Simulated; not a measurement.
## Run report: BaTiO3, field-gradient calculation

BaTiO3 (R3m, 5 atoms in the cell), computed with DFT, PBE, plane waves, PAW, no spin polarisation.

Figures and captions count atoms from 1; the log counts them from 0 in places.

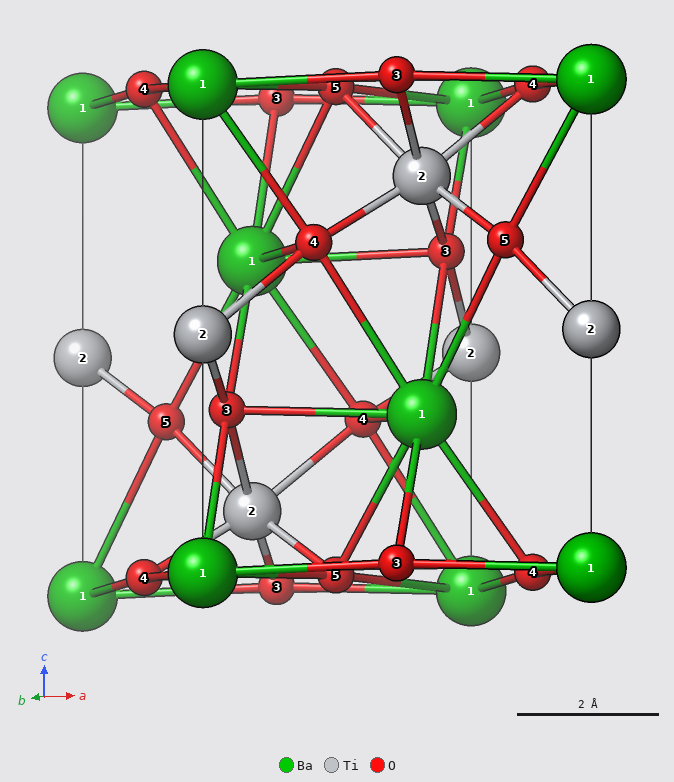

The structure as given in the input (ball-and-stick view of the cell 3 times as large as that of the calculation, set on its symmetry axes, seen at an oblique angle; atoms are numbered from 1 in the order of the input).

**The input**
```yaml
crystal:
  lattice:
    - [2.8273666084, 1.6323808724, 2.3183934932]
    - [-2.8273666084, 1.6323808724, 2.3183934932]
    - [0.0, -3.2647617449, 2.3183934932]
  atoms:
    - { symbol: Ba, position: [-0.0024129777, -0.0024129777, -0.0024129777] }
    - { symbol: Ti, position: [0.4857229253, 0.4857229253, 0.4857229253] }
    - { symbol: O, position: [0.5097979682, 0.5097979682, 0.016294116] }
    - { symbol: O, position: [0.016294116, 0.5097979682, 0.5097979682] }
    - { symbol: O, position: [0.5097979682, 0.016294116, 0.5097979682] }
kpoints:
  mp_grid: { grid: [5, 5, 5] }
scf:
  occupations: { method: tetrahedron }
hamiltonian:
  xc: pbe
  pseudopotentials: { kind: paw, frozen_core: stored }
output:
  forces: true
  stress: true
  populations: true
  efg: { quadrupole_moments_barn: { Ba: 0.236, Ti: 0.247, O: -0.02558 } }
```

Command:
```bash
dft run input.yaml --threads 1 --pin off --max-ram 3072MiB --backend cpu --events-out ev --progress --plain --runs-dir out
```

**Output**
```
Warning: output.forces, output.stress, relax.cell or npt_langevin: where a Kohn–Sham band that disperses or a degenerate level is filled in part under the method tetrahedron, the forces or the stress that this run publishes need not agree with its energy (scf.occupations.method in the input reference, under Limitations); prefer a smearing scheme for the forces or the stress
band count auto-derived: 26 (N_el = 40.0; filled up to band 20; 25 by the electrons, moments and atoms)
Ba: output.efg is read without spin–orbit coupling, which moves field gradients at and beside such atoms by some per cent and up to a factor of two; PAW files take it under magnetization.noncollinear and magnetization.spin_orbit
Engine: dft, x86_64-unknown-linux-gnu
Pseudopotentials: kind: paw
Pseudopotential: Ba, paw, valence charge 10, recommended cutoff 420 eV (normal), Ba.paw
Pseudopotential: Ti, paw, valence charge 12, recommended cutoff 420 eV (normal), Ti.paw
Pseudopotential: O, paw, valence charge 6, recommended cutoff 420 eV (normal), O.paw
Functional definition: PBE
  parameter kappa = 0.804
  parameter beta = 0.06672455060314922
  exchange = pbe_x(kappa = kappa, mu = beta*pi^2/3)
  correlation = pbe_c(beta = beta)
Crystal: 5 atoms, lattice volume = 64.201 Å³
Basis set: ecut = 420 eV, 1237 PW (Γ), exchange–correlation on 54×54×54 points (8 copies of the dense FFT grid, shifted against one another)
Bands: 26, of which v1, the nominal top of the filled ones, is band 20 counted from 1 (19 counted from 0)
Symmetry: 6 space group operations
Space group: R3m (ITA 160), of the structure as read, at distance tolerance 4.0e-5 Å
k-points: 19 of 125 (time reversal used)
Non-local potential: Ba, projectors of the file, l = 0: 3, l = 1: 2, l = 2: 2, l = 3: 2
Non-local potential: Ti, projectors of the file, l = 0: 3, l = 1: 2, l = 2: 3, l = 3: 1
Non-local potential: O, projectors of the file, l = 0: 2, l = 1: 2, l = 2: 1
PAW form: soft (Blöchl's): semilocal exchange-correlation on the pseudo side does not see the compensation charge
PAW one-centre angular grid: Ba, 194 points (default); XC on 64 Gauss nodes
PAW one-centre angular grid: Ti, 590 points (default); XC on 64 Gauss nodes
PAW one-centre angular grid: O, 110 points (default); XC on 64 Gauss nodes
Initial density: superposition of atomic densities (neutral atoms: chi_scale 0, normalization atom), corrected by the library's trained network
Initial wavefunctions: pseudopotential atomic-orbital guess
Functional: x = pbe(κ = 0.804, μ = 0.2195149727645171), c = pbe(β = 0.06672455060314922)
SCF iter   1: F=—  HF=-10159.595661 eV  |F-HF|=—  |Δ(HF+E_count)|=         —  Δρ=1.56e-3  dr2=1.00e-3  ethr=1.77e-3  ⟨swp⟩=6.5  Hψ=2518  notcnv=0
preconditioner: auto → Resta (q_TF=auto, 2.521 Å⁻¹)  ε∞=5.4  [insulator: Δε(μ)=2.472 eV  Ē_g=12.561 eV  n_scr=18 (ndim 8)  ℏωp=26.2 eV  f_vac=0.000  ε∞_Penn≈5.4]
SCF iter   2: F=—  HF=-10159.596038 eV  |F-HF|=—  |Δ(HF+E_count)|=   3.77e-4  Δρ=8.73e-4  dr2=2.74e-4  ethr=2.51e-6  ⟨swp⟩=2.9  Hψ=1159  notcnv=0  defer=33
SCF iter   3: F=—  HF=-10159.596112 eV  |F-HF|=—  |Δ(HF+E_count)|=   7.44e-5  Δρ=4.51e-4  dr2=5.22e-5  ethr=6.85e-7  ⟨swp⟩=2.1  Hψ=717  notcnv=0  defer=33
SCF iter   4: F=—  HF=-10159.595616 eV  |F-HF|=—  |Δ(HF+E_count)|=   4.97e-4  Δρ=1.72e-4  dr2=9.43e-6  ethr=1.31e-7  ⟨swp⟩=2.9  Hψ=922  notcnv=0  defer=33
SCF iter   5: F=—  HF=-10159.595625 eV  |F-HF|=—  |Δ(HF+E_count)|=   9.82e-6  Δρ=3.23e-5  dr2=6.22e-7  ethr=2.36e-8  ⟨swp⟩=2.2  Hψ=743  notcnv=0  defer=33
SCF iter   6: F=-10159.595626 eV  HF=-10159.595626 eV  |F-HF|=2.00e-9  |Δ(HF+E_count)|=   2.42e-7  Δρ=6.78e-6  dr2=2.04e-8  ethr=2.50e-10  ⟨swp⟩=6.8  Hψ=2422  notcnv=0
SCF 1 converged in 6 iterations: F = -10159.595626 eV  dr2 = 2.04e-8
  greatest PAW one-centre occupation: 0.999 electrons in one spin orbital (limit 2), on the Ti atom at site 1 (counted from 0), in its partial waves of l = 0
SCF converged after 6 iterations
Stability not checked: this state was not tested for a lower state beside it, because cold or Methfessel-Paxton smearing, or corrected tetrahedra, fill the levels in a way that the test cannot read (fill_not_monotonic; see scf.lower_state_search)
Free energy (F): -10159.595626 eV
Harris-Foulkes:  -10159.595626 eV  (|F-HF|=2.00e-9)
Internal energy: -10159.595626 eV  (E = F + TS)
E sigma→0 (E₀):  -10159.595626 eV
Fermi energy:    10.122072 eV
--- Per-component energies (eV) ---
  E_band       = -139.819573
  E_kinetic    = 971.714503
  E_local      = -2115.005692  (includes V_loc(G=0)·N_el)
  E_nonlocal   = 203.905226
  E_hartree    = 827.865125
  E_xc         = -491.822938
  E_vxc        = -546.609041  (∫ρ·V_xc dr)
  E_paw        = -6744.962550  (= ΣΔE_a)
  E_vpaw       = -309.565021  (= ΣTr[D̂ρ^β])
  E_aug_tail   = 0.007348  (compensation charges beyond the density's cutoff)
  E_ewald      = -2811.296647
  E_smearing   = -0.000000  (= −TS)
  E_closure    = -0.000000  (closes the sum)
  Σ components = -10159.595626   (vs F -10159.595626, Δ=0.00e0)
--- Forces (eV/Å), atoms counted from 1 ---
  atom   1  Ba    -0.00000000     0.00000000    -0.00264041
  atom   2  Ti    -0.00000000     0.00000000    -0.00750661
  atom   3  O      0.00000000    -0.00449502     0.00339342
  atom   4  O      0.00389280     0.00224751     0.00339342
  atom   5  O     -0.00389280     0.00224751     0.00339342
  max |Σ_I F_I| component: 3.33e-5 eV/Å
--- Stress (GPa, compression-positive) ---
        4.570166       0.000000       0.000000
       -0.000000       4.570166       0.000000
        0.000000       0.000000       4.510096
  P = ⅓ Tr σ = 4.5501 GPa (45.501 kbar)
--- PAW observables at the nuclei: V_zz in 10²¹ V/m², potentials from the cell's mean, atoms counted from 1 ---
  atom   1  Ba V_zz =    +0.324998   η = 0.0000   by run symmetry: allowed   C_q = +1.8546 MHz
            electrostatic potential = -9627.900702 V   contact ρ = none
  atom   2  Ti V_zz =    +1.132970   η = 0.0000   by run symmetry: allowed   C_q = +6.7666 MHz
            electrostatic potential = -2530.399294 V   contact ρ = none
  atom   3  O  V_zz =    +2.282352   η = 0.0171   by run symmetry: allowed   C_q = -1.4117 MHz
            electrostatic potential = -628.066063 V   contact ρ = none
  atom   4  O  V_zz =    +2.282352   η = 0.0171   by run symmetry: allowed   C_q = -1.4117 MHz
            electrostatic potential = -628.066063 V   contact ρ = none
  atom   5  O  V_zz =    +2.282352   η = 0.0171   by run symmetry: allowed   C_q = -1.4117 MHz
            electrostatic potential = -628.066063 V   contact ρ = none
--- Band table (eV; the first three rows and the last of 19) ---
  k-point 0: bands = ["-46.0019", "-22.2658", "-22.2658", "-22.2613", "-14.3828", "-6.5446", "-5.8813", "-5.8813", "0.4270", "0.4270", "0.4281", "8.0496", "8.0514", "8.0514", "8.9346", "8.9346", "9.1523", "9.7725", "9.8979", "9.8979", "12.6120", "12.6120", "12.7624", "14.7262", "14.7262", "15.4395"]
  k-point 1: bands = ["-46.0016", "-22.2828", "-22.2651", "-22.2618", "-14.3418", "-6.5830", "-5.8698", "-5.8352", "0.4818", "0.4846", "0.5701", "7.4355", "7.9328", "7.9465", "8.6014", "8.6236", "8.9124", "9.2367", "9.7258", "9.7298", "12.6775", "13.1049", "13.1649", "14.7217", "15.5324", "16.0946"]
  k-point 2: bands = ["-46.0012", "-22.3118", "-22.2639", "-22.2608", "-14.2737", "-6.7411", "-5.8512", "-5.6397", "0.5745", "0.5815", "0.7971", "6.5238", "7.6379", "7.6550", "8.2657", "8.2816", "8.5815", "8.6912", "9.3862", "9.4949", "12.7523", "13.8817", "13.9808", "14.7021", "16.3143", "17.2268"]
  k-point 18: bands = ["-45.9996", "-22.3080", "-22.3076", "-22.3028", "-14.1378", "-5.8423", "-5.7025", "-5.6936", "-0.1597", "-0.1593", "0.0456", "6.1150", "6.7361", "6.7562", "7.5864", "7.8963", "7.9434", "9.9871", "10.0000", "10.1034", "14.3999", "14.5476", "14.5512", "17.1321", "17.1986", "17.7774"]
--- Löwdin populations: 5 sites ---
  site symbol       q [e]
     0     Ba      8.2261
     1     Ti     10.8095
     2      O      6.8698
     3      O      6.8698
     4      O      6.8698
  spilling = 0.008873 (of n_electrons = 40.000000)
```

**Key numbers**

| quantity | value |
| --- | --- |
| outcome | converged |
| space group (tolerance 0.01 Å) | R3m (160) |
| electrons treated | 40 |
| free energy | −10159.5956 eV |
| Fermi energy | 10.122 eV |
| gap on the k-point mesh | 2.49 eV |
| pressure | 4.55 GPa |
| field gradient V_zz (10²¹ V/m²) | Ba 0.32, Ti 1.13, O 2.28, O 2.28, O 2.28 |
| largest force (length of the vector), held atoms and coordinates included | 0.008 eV/Å |
| hardware | 1 thread of AMD EPYC (Zen 4), 64 GiB of memory available, shared host |
| wall time | 2.2 s |
| peak memory | 0.41 GiB |

**Notes**

Settings chosen away from the usual ones: scf.occupations.width = null, scf.occupations.method = "tetrahedron". The program warns: the field gradients leave out spin–orbit coupling.
